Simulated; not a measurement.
# Geometry relaxation, with input and output: LaCoSi (part 1 of 2)

- system: LaCoSi (P4/nmm, 6 atoms in the cell)
- method: DFT PBE, scalar-relativistic, plane waves, PAW, spin-polarised

The structure derives from a Materials Project entry. Figures and captions count atoms from 1; the log counts them from 0 in places.

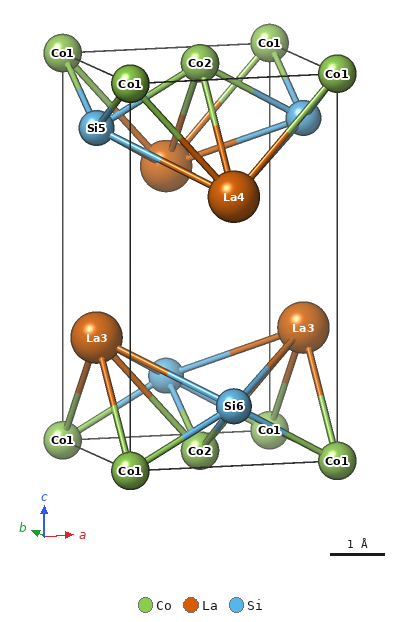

**Figure 1.** The structure as given in the input (ball-and-stick view of the cell of the calculation, seen slightly off an axis; atoms are numbered from 1 in the order of the input). An atom can appear more than once, as a periodic image.

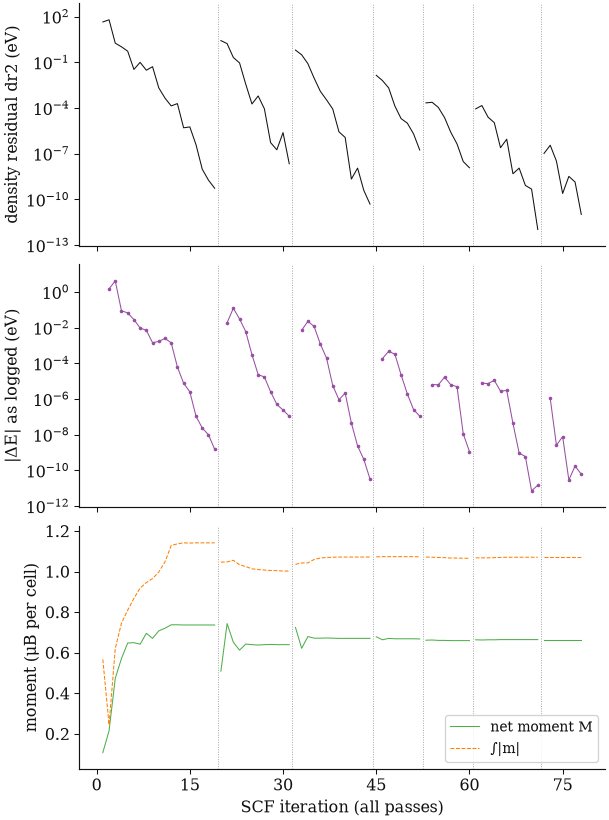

**Figure 2.** Convergence of the self-consistent field: density residual dr2, size of the energy change and magnetic moment against the SCF iteration. The dotted lines part the SCF passes of the relaxation: geometry steps, rejected trials and re-solves on a re-selected basis. The 7 passes take 7 to 19 iterations each, 78 in all. The net moment goes from 0.1 to 0.7 μB per cell.

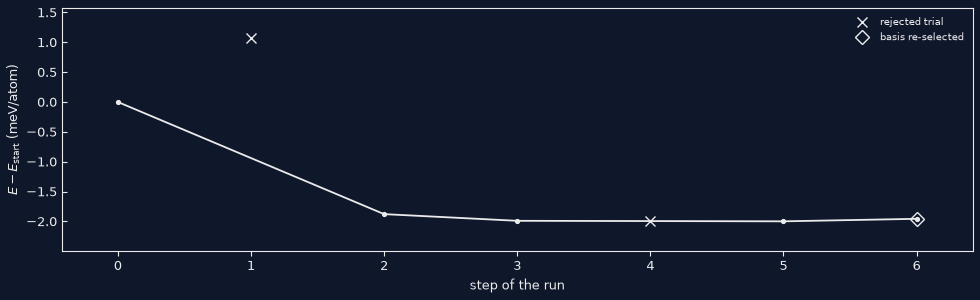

**Figure 3.** Progress of the relaxation, step by step (the first geometry is step 0 here and step 1 in the log).

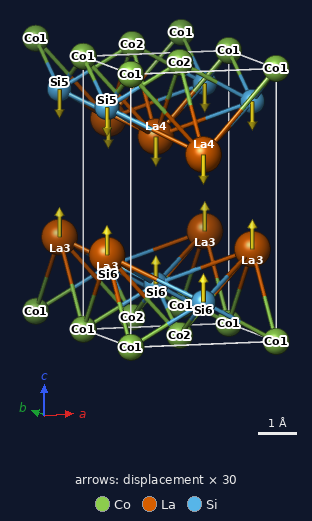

**Figure 4.** The starting structure with the displacements (without the part carried along by the change of the cell) as yellow arrows, magnified 30 times (ball-and-stick view of the cell of the calculation, repeated 1 × 2 × 1, seen slightly off an axis). After 5 geometry steps the energy has fallen by 2.0 meV per atom. The largest force component goes from 0.24 to 0.0027 eV/Å. Pressure: 0.17 GPa at the start and 0.00 GPa at the end. The line search rejected the trial steps at points 1, 4 (counted from 0) and went back. The largest moves relative to the cell, 0.027 Å, are those of La3 and La4. By element the largest moves are La 0.027 Å, Si 0.027 Å. Co stays in place. The volume changes by −0.9 %, with a = b 4.075 → 4.056 Å (−0.4 %), c 7.329 → 7.327 Å (0.0 %). Among the contacts that change: La3–Si5 3.362 → 3.416 Å, Co1–La3 3.023 → 3.037 Å, La3–Si6 3.086 → 3.074 Å, Co1–Si5 2.329 → 2.334 Å. The space group stays P4/nmm (No. 129). A last SCF at the same geometry on a re-selected plane-wave basis shifts the energy by +0.0 meV per atom. (Atoms are counted from 1 in the order of the input.)

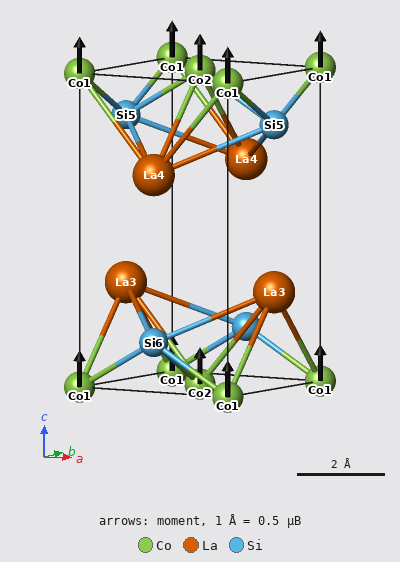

**Figure 5.** Magnetic moments of the sites as black arrows (ball-and-stick view of the cell of the calculation, seen at an oblique angle; atoms are numbered from 1 in the order of the input); small moments hardly show. The run is collinear, so the axis drawn is arbitrary. Site moments: Co1, Co2 (0.43 μB). They are counted near the atoms and needn't add up to the moment of the cell.

These pictures come from the run below.

**The input**
```yaml
crystal:
  lattice:
    - [4.07462319, 0.0, 0.0]
    - [0.0, 4.07462319, 0.0]
    - [0.0, 0.0, 7.32854582]
  atoms:
    - { symbol: Co, position: [0.0, 0.0, 0.0], spin: 0.47 }
    - { symbol: Co, position: [0.5, 0.5, 0.0], spin: 0.47 }
    - { symbol: La, position: [0.0, 0.5, 0.30481981] }
    - { symbol: La, position: [0.5, 0.0, 0.69518019] }
    - { symbol: Si, position: [0.0, 0.5, 0.84599804] }
    - { symbol: Si, position: [0.5, 0.0, 0.15400196] }
basis:
  ecutwfc: 420
kpoints:
  mp_grid: { grid: [8, 8, 4] }
hamiltonian:
  xc: pbe
scf:
  occupations: { method: gaussian, width: 0.05 }
  lower_state_search: "off"
output:
  forces: true
  stress: true
  eigenvalues: true
  populations: true
magnetization:
  spin_polarized: true
relax:
  adjacent_minimum: "off"
  f_tol: 0.005
  max_steps: 80
  cell: { stress_tol: 0.05 }
```

Launched with:
```bash
dft run input.yaml --threads 8 --pin off --max-ram 14336MiB --backend cpu --events-out ev --progress --plain --runs-dir out
```

**Output**
```
La: projections on atomic orbitals take those of the free atom [Kr 4d10] 4f0 5s2 5p6 5d1 6s2, of charge +0.00 (hamiltonian.pseudopotentials.projection_atoms); the dataset's partial waves leave at most 1.9e-5 of an orbital's norm unspanned inside its sphere
Engine: dft, aarch64-unknown-linux-gnu
Pseudopotentials: kind: paw
Pseudopotential: Co, paw, valence charge 17, recommended cutoff 420 eV (normal), Co.paw
Pseudopotential: La, paw, valence charge 11, recommended cutoff 420 eV (normal), La.paw
Pseudopotential: Si, paw, valence charge 4, recommended cutoff 420 eV (normal), Si.paw
Functional definition: PBE
  parameter kappa = 0.804
  parameter beta = 0.06672455060314922
  exchange = pbe_x(kappa = kappa, mu = beta*pi^2/3)
  correlation = pbe_c(beta = beta)
Crystal: 6 atoms, lattice volume = 121.673 Å³
Basis set: ecut = 420 eV, 2393 PW (Γ), exchange–correlation on 60×60×100 points (8 copies of the dense FFT grid, shifted against one another)
Bands: 39, of which v1, the nominal top of the filled ones, is band 32 counted from 1 (31 counted from 0)
Symmetry: 16 space group operations
Space group: P4/nmm (ITA 129), of the structure as read, at distance tolerance 5.0e-5 Å
Magnetic group: BNS 129.411 (UNI 1071), of the structure as read, at distance tolerance 5.0e-5 Å
k-points: 45 of 256
Non-local potential: Co, projectors of the file, l = 0: 3, l = 1: 2, l = 2: 3, l = 3: 1
Non-local potential: La, projectors of the file, l = 0: 3, l = 1: 2, l = 2: 2, l = 3: 3
Non-local potential: Si, projectors of the file, l = 0: 2, l = 1: 2, l = 2: 2
PAW form: soft (Blöchl's): semilocal exchange-correlation on the pseudo side does not see the compensation charge
PAW one-centre angular grid: Co, 590 points (default); XC on 64 Gauss nodes
PAW one-centre angular grid: La, 590 points (default); XC on 64 Gauss nodes
PAW one-centre angular grid: Si, 110 points (default); XC on 64 Gauss nodes
Initial density: superposition of atomic densities (chi_scale 0.1, normalization cell, long waves kept (reshape's long-wave potential 0.10 eV rms))
Starting moments: Σ|m| = 0.94 μB on 2 of 6 sites
Initial wavefunctions: pseudopotential atomic-orbital guess
Functional: x = pbe(κ = 0.804, μ = 0.2195149727645171), c = pbe(β = 0.06672455060314922)
SCF iter   1: F=—  HF=-24030.952771 eV  |F-HF|=—  |Δ(HF+E_count)|=         —  Δρ=1.22e-1 (↑1.22e-1 ↓9.21e-2)  dr2=4.41e1  dr2_m=2.74e-1  M=0.108 μB ∫|m|=0.567 μB  β_m=0.30  ethr=3.10e-3  ⟨swp⟩=6.9  Hψ=16412  notcnv=0
preconditioner: auto → Kerker (q_TF=auto, 2.451 Å⁻¹)  [metal: Δε(μ)=0.036 eV  Ē_g=7.864 eV  σ=0.050 eV  W_gap=0.38  n_scr=36 (ndim 8)  ℏωp=22.3 eV  f_vac=0.000  D(μ)=3.11/eV (n_scr^D=16)]
spin=Collinear: Kerker preconditioning applied to the charge; magnetization (m = ρ↑ − ρ↓) channel mixes plain (no charge-response kernel on spin).
SCF iter   2: F=—  HF=-24032.450043 eV  |F-HF|=—  |Δ(HF+E_count)|=    1.50e0  Δρ=1.31e-1 (↑1.01e-1 ↓1.31e-1)  dr2=6.10e1  dr2_m=2.60e-1  M=0.215 μB ∫|m|=0.245 μB  β_m=0.30  ethr=3.10e-3  ⟨swp⟩=4.9  Hψ=9764  notcnv=0  defer=167
SCF iter   3: F=—  HF=-24028.359292 eV  |F-HF|=—  |Δ(HF+E_count)|=    4.09e0  Δρ=1.35e-2 (↑1.19e-2 ↓1.35e-2)  dr2=1.79e0  dr2_m=1.82e-2  M=0.474 μB ∫|m|=0.621 μB  β_m=1.00  ethr=3.10e-3  ⟨swp⟩=3.8  Hψ=8736  notcnv=0  defer=198
SCF iter   4: F=—  HF=-24028.271448 eV  |F-HF|=—  |Δ(HF+E_count)|=   8.78e-2  Δρ=1.07e-2 (↑1.07e-2 ↓8.28e-3)  dr2=1.03e0  dr2_m=1.80e-2  M=0.572 μB ∫|m|=0.746 μB  β_m=1.00  ethr=2.80e-3  ⟨swp⟩=2.8  Hψ=4746  notcnv=0  defer=199
SCF iter   5: F=—  HF=-24028.204331 eV  |F-HF|=—  |Δ(HF+E_count)|=   6.71e-2  Δρ=1.25e-2 (↑1.25e-2 ↓7.84e-3)  dr2=5.33e-1  dr2_m=6.38e-3  M=0.648 μB ∫|m|=0.810 μB  β_m=1.00  ethr=1.61e-3  ⟨swp⟩=3.4  Hψ=5910  notcnv=0  defer=200
SCF iter   6: F=—  HF=-24028.176186 eV  |F-HF|=—  |Δ(HF+E_count)|=   2.81e-2  Δρ=2.69e-3 (↑2.69e-3 ↓1.27e-3)  dr2=3.39e-2  dr2_m=2.67e-3  M=0.650 μB ∫|m|=0.868 μB  β_m=1.00  ethr=8.33e-4  ⟨swp⟩=2.3  Hψ=4300  notcnv=0  defer=200
SCF iter   7: F=—  HF=-24028.185754 eV  |F-HF|=—  |Δ(HF+E_count)|=   9.57e-3  Δρ=5.62e-3 (↑3.80e-3 ↓5.62e-3)  dr2=9.88e-2  dr2_m=1.01e-3  M=0.642 μB ∫|m|=0.919 μB  β_m=0.30  ethr=5.29e-5  ⟨swp⟩=2.7  Hψ=6935  notcnv=0  defer=212
Mixer restart at iter 7: flushing history
spin-set hold released at iteration 7 (site moments contracting): the magnetisation degrees of freedom join the quasi-Newton model from the next iteration; the mixer history was flushed
SCF iter   8: F=—  HF=-24028.192824 eV  |F-HF|=—  |Δ(HF+E_count)|=   7.07e-3  Δρ=4.70e-3 (↑4.70e-3 ↓1.24e-3)  dr2=3.01e-2  dr2_m=4.52e-3  M=0.696 μB ∫|m|=0.946 μB  β_m=0.30  ethr=5.29e-5  ⟨swp⟩=2.5  Hψ=5261  notcnv=0  defer=218
SCF iter   9: F=—  HF=-24028.194252 eV  |F-HF|=—  |Δ(HF+E_count)|=   1.43e-3  Δρ=4.91e-3 (↑1.93e-3 ↓4.91e-3)  dr2=5.12e-2  dr2_m=2.71e-3  M=0.671 μB ∫|m|=0.966 μB  β_m=0.11  ethr=4.70e-5  ⟨swp⟩=2.4  Hψ=5011  notcnv=0  defer=215
SCF iter  10: F=—  HF=-24028.195940 eV  |F-HF|=—  |Δ(HF+E_count)|=   1.69e-3  Δρ=2.66e-3 (↑2.66e-3 ↓1.50e-3)  dr2=2.10e-3  dr2_m=4.65e-3  M=0.708 μB ∫|m|=0.998 μB  β_m=0.17  ethr=4.70e-5  ⟨swp⟩=2.1  Hψ=4723  notcnv=0  defer=212
SCF iter  11: F=—  HF=-24028.198434 eV  |F-HF|=—  |Δ(HF+E_count)|=   2.49e-3  Δρ=1.57e-3 (↑1.57e-3 ↓1.20e-3)  dr2=4.48e-4  dr2_m=2.11e-3  M=0.721 μB ∫|m|=1.048 μB  β_m=0.35  ethr=3.28e-6  ⟨swp⟩=2.0  Hψ=5092  notcnv=0  defer=212
SCF iter  12: F=—  HF=-24028.199844 eV  |F-HF|=—  |Δ(HF+E_count)|=   1.41e-3  Δρ=3.68e-4 (↑1.26e-4 ↓3.68e-4)  dr2=1.37e-4  dr2_m=3.25e-5  M=0.738 μB ∫|m|=1.129 μB  β_m=0.68  ethr=7.00e-7  ⟨swp⟩=2.6  Hψ=6534  notcnv=0  defer=213
SCF iter  13: F=—  HF=-24028.199906 eV  |F-HF|=—  |Δ(HF+E_count)|=   6.22e-5  Δρ=2.58e-4 (↑2.21e-4 ↓2.58e-4)  dr2=1.94e-4  dr2_m=8.46e-6  M=0.738 μB ∫|m|=1.137 μB  β_m=0.84  ethr=2.14e-7  ⟨swp⟩=2.0  Hψ=5252  notcnv=0  defer=213
SCF iter  14: F=—  HF=-24028.199914 eV  |F-HF|=—  |Δ(HF+E_count)|=   7.72e-6  Δρ=4.17e-5 (↑4.17e-5 ↓3.57e-5)  dr2=5.02e-6  dr2_m=4.29e-7  M=0.737 μB ∫|m|=1.142 μB  β_m=0.85  ethr=2.14e-7  ⟨swp⟩=1.7  Hψ=3828  notcnv=0  defer=213
SCF iter  15: F=—  HF=-24028.199916 eV  |F-HF|=—  |Δ(HF+E_count)|=   2.54e-6  Δρ=4.65e-5 (↑4.65e-5 ↓2.79e-5)  dr2=5.74e-6  dr2_m=1.17e-7  M=0.737 μB ∫|m|=1.141 μB  β_m=0.92  ethr=7.84e-9  ⟨swp⟩=2.0  Hψ=6233  notcnv=0  defer=213
SCF iter  16: F=—  HF=-24028.199916 eV  |F-HF|=—  |Δ(HF+E_count)|=   1.07e-7  Δρ=1.39e-5 (↑1.39e-5 ↓6.30e-6)  dr2=3.85e-7  dr2_m=2.94e-8  M=0.737 μB ∫|m|=1.142 μB  β_m=0.81  ethr=7.84e-9  ⟨swp⟩=1.4  Hψ=3481  notcnv=0  defer=213
iter 17 did not close the SCF: its close was put off for a magnetic moment that had not settled (scf_convergence_deferred on its scf_iter line)
SCF iter  17: F=-24028.199916 eV  HF=-24028.199916 eV  |F-HF|=7.13e-10  |Δ(HF+E_count)|=   2.36e-8  Δρ=3.35e-6 (↑3.35e-6 ↓1.18e-6)  dr2=9.65e-9  dr2_m=5.33e-9  M=0.737 μB ∫|m|=1.142 μB  β_m=0.86  ethr=1.56e-10  ⟨swp⟩=14.6  Hψ=18271  notcnv=0
iter 18 did not close the SCF: its close was put off until two iterations running show no level that it waits for move by more than its bar (scf_convergence_deferred on its scf_iter line)
SCF iter  18: F=-24028.199916 eV  HF=-24028.199916 eV  |F-HF|=6.22e-10  |Δ(HF+E_count)|=   1.00e-8  Δρ=1.19e-6 (↑1.19e-6 ↓4.19e-7)  dr2=1.85e-9  dr2_m=4.37e-10  M=0.737 μB ∫|m|=1.142 μB  β_m=0.93  ethr=1.51e-11  ⟨swp⟩=2.0  Hψ=11455  notcnv=0
SCF iter  19: F=-24028.199916 eV  HF=-24028.199916 eV  |F-HF|=4.26e-10  |Δ(HF+E_count)|=   1.52e-9  Δρ=3.92e-7 (↑2.83e-7 ↓3.92e-7)  dr2=5.44e-10  dr2_m=1.20e-11  M=0.737 μB ∫|m|=1.142 μB  ethr=2.89e-12  ⟨swp⟩=1.2  Hψ=9163  notcnv=0
SCF 1 converged in 19 iterations: F = -24028.199916 eV  dr2 = 5.44e-10
  greatest PAW one-centre occupation: 1.000 electrons in one spin orbital (limit 2), on the Co atom at site 1 (counted from 0), in its partial waves of l = 1
relax step   1: F+E_penalty+E_count = -24028.19991619 eV  Δ(F+E_penalty+E_count) = +0.000e0 eV  max|allowed force component| = 2.413e-1 eV/Å  Δτ_max = 0.0000 Å  P = +0.172 GPa  Ω = 121.673 Å³  (19 SCF iters, dr2 threshold 1.00e-7 eV, accepted)
Crystal: 6 atoms, lattice volume = 117.879 Å³
Basis set: ecut = 420 eV, 2329 PW (Γ), exchange–correlation on 60×60×100 points (8 copies of the dense FFT grid, shifted against one another)
Initial density: handed on by an earlier stage of this run
Starting moments: Σ|m| = 0.94 μB on 2 of 6 sites; this step starts from the density that it was given
Initial wavefunctions: those handed on with the density
SCF iter   1: F=—  HF=-24028.334070 eV  |F-HF|=—  |Δ(HF+E_count)|=         —  Δρ=2.26e-2 (↑2.26e-2 ↓1.29e-2)  dr2=2.64e0  dr2_m=3.16e-2  M=0.509 μB ∫|m|=1.047 μB  β_m=0.30  ethr=3.10e-3  ⟨swp⟩=13.9  Hψ=17217  notcnv=0
preconditioner: auto → Kerker (q_TF=auto, 2.464 Å⁻¹)  [metal: Δε(μ)=0.006 eV  Ē_g=7.609 eV  σ=0.050 eV  W_gap=0.07  n_scr=36 (ndim 8)  ℏωp=22.7 eV  f_vac=0.000  D(μ)=4.15/eV (n_scr^D=36)]
spin=Collinear: Kerker preconditioning applied to the charge; magnetization (m = ρ↑ − ρ↓) channel mixes plain (no charge-response kernel on spin).
SCF iter   2: F=—  HF=-24028.352807 eV  |F-HF|=—  |Δ(HF+E_count)|=   1.87e-2  Δρ=2.33e-2 (↑2.33e-2 ↓2.27e-2)  dr2=1.67e0  dr2_m=2.75e-4  M=0.744 μB ∫|m|=1.048 μB  β_m=0.18  ethr=3.10e-3  ⟨swp⟩=2.8  Hψ=5895  notcnv=0  defer=174
SCF iter   3: F=—  HF=-24028.230563 eV  |F-HF|=—  |Δ(HF+E_count)|=   1.22e-1  Δρ=6.45e-3 (↑4.52e-3 ↓6.45e-3)  dr2=2.06e-1  dr2_m=1.78e-3  M=0.652 μB ∫|m|=1.056 μB  β_m=0.41  ethr=2.61e-3  ⟨swp⟩=2.4  Hψ=4015  notcnv=0  defer=177
SCF iter   4: F=—  HF=-24028.199718 eV  |F-HF|=—  |Δ(HF+E_count)|=   3.08e-2  Δρ=4.14e-3 (↑4.14e-3 ↓1.65e-3)  dr2=9.09e-2  dr2_m=1.94e-3  M=0.613 μB ∫|m|=1.034 μB  β_m=0.40  ethr=3.22e-4  ⟨swp⟩=2.8  Hψ=5666  notcnv=0  defer=196
SCF iter   5: F=—  HF=-24028.193748 eV  |F-HF|=—  |Δ(HF+E_count)|=   5.97e-3  Δρ=1.08e-3 (↑7.92e-4 ↓1.08e-3)  dr2=3.62e-3  dr2_m=4.05e-5  M=0.643 μB ∫|m|=1.025 μB  β_m=0.63  ethr=1.42e-4  ⟨swp⟩=2.0  Hψ=4140  notcnv=0  defer=204
SCF iter   6: F=—  HF=-24028.193444 eV  |F-HF|=—  |Δ(HF+E_count)|=   3.04e-4  Δρ=3.64e-4 (↑3.64e-4 ↓1.88e-4)  dr2=1.84e-4  dr2_m=3.12e-5  M=0.640 μB ∫|m|=1.014 μB  β_m=0.64  ethr=5.66e-6  ⟨swp⟩=2.0  Hψ=5857  notcnv=0  defer=204
SCF iter   7: F=—  HF=-24028.193467 eV  |F-HF|=—  |Δ(HF+E_count)|=   2.34e-5  Δρ=5.54e-4 (↑5.54e-4 ↓2.13e-4)  dr2=6.17e-4  dr2_m=3.35e-5  M=0.638 μB ∫|m|=1.010 μB  β_m=0.64  ethr=2.87e-7  ⟨swp⟩=2.0  Hψ=5113  notcnv=0  defer=203
SCF iter   8: F=—  HF=-24028.193450 eV  |F-HF|=—  |Δ(HF+E_count)|=   1.72e-5  Δρ=2.06e-4 (↑2.06e-4 ↓4.18e-5)  dr2=8.84e-5  dr2_m=7.96e-6  M=0.640 μB ∫|m|=1.008 μB  β_m=0.75  ethr=2.87e-7  ⟨swp⟩=1.5  Hψ=3760  notcnv=0  defer=203
SCF iter   9: F=—  HF=-24028.193448 eV  |F-HF|=—  |Δ(HF+E_count)|=   2.56e-6  Δρ=4.09e-5 (↑4.09e-5 ↓3.30e-5)  dr2=5.33e-7  dr2_m=1.40e-6  M=0.641 μB ∫|m|=1.006 μB  β_m=0.88  ethr=1.38e-7  ⟨swp⟩=1.4  Hψ=3528  notcnv=0  defer=203
iter 10 did not close the SCF: its close was put off for a magnetic moment that had not settled (scf_convergence_deferred on its scf_iter line)
SCF iter  10: F=-24028.193448 eV  HF=-24028.193448 eV  |F-HF|=1.83e-8  |Δ(HF+E_count)|=   5.02e-7  Δρ=2.70e-5 (↑2.70e-5 ↓1.46e-5)  dr2=1.82e-7  dr2_m=4.36e-7  M=0.640 μB ∫|m|=1.005 μB  β_m=0.94  ethr=8.32e-10  ⟨swp⟩=13.3  Hψ=17856  notcnv=0
SCF iter  11: F=—  HF=-24028.193448 eV  |F-HF|=—  |Δ(HF+E_count)|=   2.41e-7  Δρ=2.85e-5 (↑2.85e-5 ↓1.93e-5)  dr2=2.43e-6  dr2_m=2.77e-8  M=0.640 μB ∫|m|=1.003 μB  β_m=0.97  ethr=2.84e-10  ⟨swp⟩=2.0  Hψ=5541  notcnv=0  recentre
SCF iter  12: F=-24028.193448 eV  HF=-24028.193448 eV  |F-HF|=1.74e-8  |Δ(HF+E_count)|=   1.09e-7  Δρ=2.81e-6 (↑1.78e-6 ↓2.81e-6)  dr2=2.20e-8  dr2_m=7.27e-10  M=0.640 μB ∫|m|=1.003 μB  ethr=2.84e-10  ⟨swp⟩=4.3  Hψ=13016  notcnv=0
SCF 2 converged in 12 iterations: F = -24028.193448 eV  dr2 = 2.20e-8
[... from here on the iterations of each SCF are left out, up to the last one ...]
```

Cost: a run of the PBE cell relaxation behind this (6 atoms in its input) took 45 s of wall time on 8 threads of Arm Neoverse V1, with a peak memory of 0.85 GiB. The host was shared with other jobs. The program was a development build.
